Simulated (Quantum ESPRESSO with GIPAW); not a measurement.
# Octahedral tilting in BaZrO3 seen by 137Ba

Starting from the cubic perovskite, neighbouring octahedra are turned by θ about [001] in opposite senses, in all three directions (tilt system a⁰a⁰c⁻). The cell and the cations are held, so the in-plane bonds lengthen as 1/cos θ. GIPAW with PBEsol and plane-wave PAW files from pslibrary 1.0.0 recipes (Zr spn, Ba spn, O n), cutoffs 55 and 330 Ry, a 5×5×5 mesh in every shielding run (Quantum ESPRESSO with GIPAW, a patched development version), without spin-orbit coupling. The atoms are held where the series puts them. The cells were built for this series from an entry of the Crystallography Open Database for this compound, not from a prototype; it need not be the form that is stable at ambient conditions.

One member of the series, BaZrO3 (I4/mcm) at 6 °, as used in the shielding run:

```
Zr Ba O
1.0
     0.00000    4.19134    4.19134
     4.19134    0.00000    4.19134
     4.19134    4.19134    0.00000
Zr Ba O
2 2 6
Direct
  0.00000 0.00000 0.00000
  0.50000 0.50000 0.50000
  0.25000 0.25000 0.25000
  0.75000 0.75000 0.75000
  0.77628 0.22372 0.27628
  0.27628 0.72372 0.22372
  0.25000 0.25000 0.75000
  0.22372 0.77628 0.72372
  0.72372 0.27628 0.77628
  0.75000 0.75000 0.25000
```

```
angle θ (°)  θ² (deg²)  mean bond at Ba (Å)  σ_iso of Ba (ppm)
          0       0.00               2.9637            4904.16
        1.5       2.25               2.9639            4901.62
          3       9.00               2.9644                  ?
        4.5      20.25               2.9653            4882.15
          6      36.00               2.9665            4865.71
        7.5      56.25               2.9680            4845.38
          9      81.00               2.9699            4821.57
       10.5     110.25               2.9723            4794.77
         12     144.00               2.9750            4765.26
```

**Task.** Fit σ_iso of Ba against x, the square of the angle in deg²; judge whether a straight line is enough, and predict the withheld row (x = 9.00 deg²).

1. The 8 known rows give Σx = 450.00, Σy = 38780.62, Σx² = 44327.2500 and Σxy = 2162978.3700.

2. Slope b = (nΣxy − ΣxΣy)/(nΣx² − (Σx)²) = -0.96933 and intercept a = (Σy − bΣx)/n = 4902.10 ppm.

3. Residuals y − a − bx, in the order of the table: +2.06, +1.70, -0.32, -1.50, -2.20, -2.02, -0.46, +2.74 ppm; r.m.s. 1.8 ppm, R² = 0.999. They bend, and a quadratic term takes most of them away: y = 4904.0212 − 1.091707 x + 8.96023e-4 x², r.m.s. 0.14 ppm.

4. At x = 9.00 deg², inside the fitted range, the line gives 4893.38 ppm and the parabola 4894.27 ppm.

5. The run gives 4894.23 ppm. The line misses by -0.85 ppm, the parabola by +0.04 ppm; that is within twice the r.m.s. of the parabola. Verdict: a line is not enough; the parabola both fits and predicts better.

Between neighbouring rows of the full table the slope is -11 ppm for 10 deg² of θ² at the low end and -8.7 at the high end. Turning by −θ gives the same structure shifted by one cell, so a mean over an element is even in θ: hence the fit against θ². The macroscopic shape term is left out. It is common to all sites of a cell; for a sphere, judged roughly from the xx and yy parts of the valence susceptibility, it lies between 5.9 and 6.7 ppm in these runs.

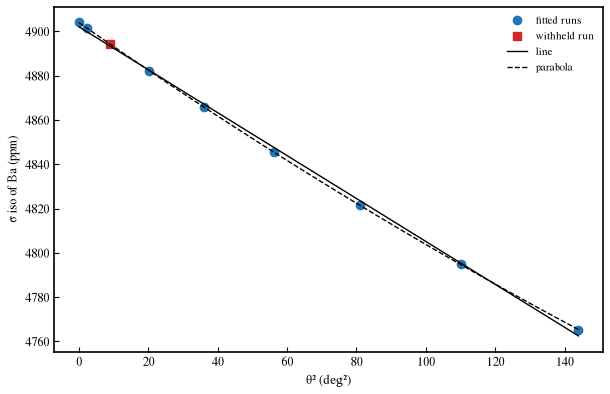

σ_iso of Ba against θ².

Measured cost of this study's runs, whether or not they are used above (PBEsol, BaZrO3, 10 atoms, cutoff 55 Ry), on shared hosts:

| program | run | k-mesh | hardware | runs | wall time |
| --- | --- | --- | --- | --- | --- |
| Quantum ESPRESSO's pw.x | SCF | 4×4×4 | 4 MPI ranks of Arm Neoverse V1 | 5 | 55 s to 4 min each |
| Quantum ESPRESSO's pw.x | SCF | 5×5×5 | 4 MPI ranks of Arm Neoverse V1 | 5 | 2.7 to 4.9 min each |
| Quantum ESPRESSO's gipaw.x | NMR shieldings | 5×5×5 | 4 MPI ranks of Arm Neoverse V1 | 5 | 15 to 28 min each |
| Quantum ESPRESSO's pw.x | SCF | 4×4×4 | 4 MPI ranks of Arm Neoverse N1 | 4 | 2.9 to 6.8 min each |
| Quantum ESPRESSO's pw.x | SCF | 5×5×5 | 4 MPI ranks of Arm Neoverse N1 | 4 | 7.2 to 9.4 min each |
| Quantum ESPRESSO's gipaw.x | NMR shieldings | 5×5×5 | 4 MPI ranks of Arm Neoverse N1 | 4 | 43 to 46 min each |

Each time is that of one step. Some steps read the files of earlier runs, which need not all be listed here.

[Logs are printed without paths, hosts, clocks, repeated set-up lines and the standing remarks that a program may print on its own settings, such as how far it seeks lower states.]

[Hosts, paths, dates, database ids (printed as entryN), source tags and the programs' standing remarks are cut or masked in the printed files.]

[This study's Quantum ESPRESSO runs used a patched development version (8.0dev).]
